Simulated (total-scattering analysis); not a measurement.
# Coordination and bond angles in disordered Ge

Disordered Ge at 1400 K, in a periodic box of 600 atoms; classical molecular dynamics, Tersoff potential (Tersoff, Phys. Rev. B 39, 5566 (1989)). The density is 5.29 g/cm³. All curves are averages over 8.0 ps. How it was made: 600 atoms placed at random at 5.4 g/cm³, melted at 3200 K for 8 ps, cooled at 100 K/ps.

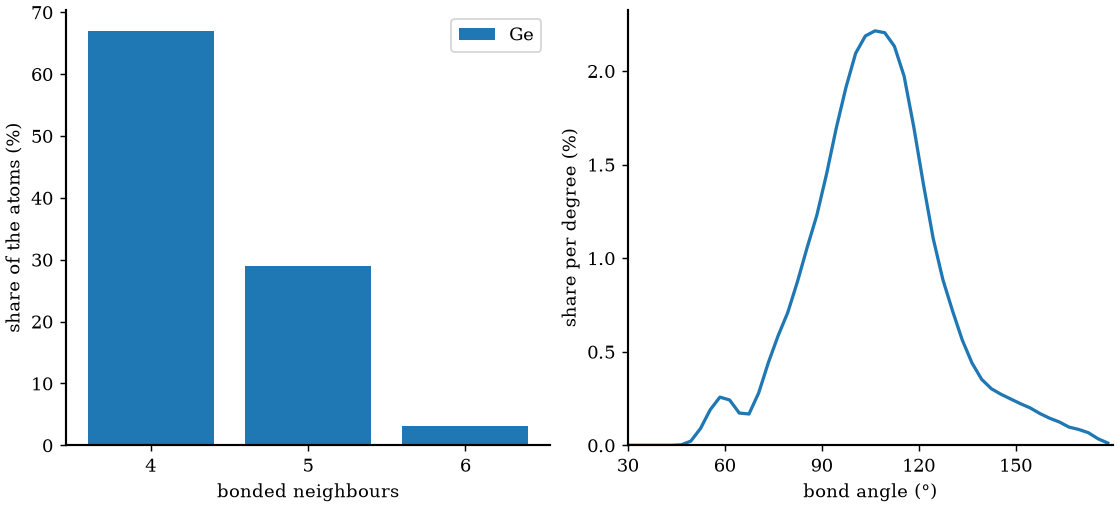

Two atoms count as bonded up to 3.00 Å for Ge–Ge, the first minimum of their pair function. 67 % of the Ge atoms have four neighbours (4.35 on average). The angle between two bonds at an atom is most often about 107°, near the 109.5° of a regular tetrahedron. Of the rings in the network, those of five are the most common (40 %).

Values given without a source come from calculations.

The run (LAMMPS, dynamics of 77101 steps in all, Ge, 600 atoms) took 75 s on 1 thread of Intel Xeon 6975P-C (Granite Rapids), shared host.
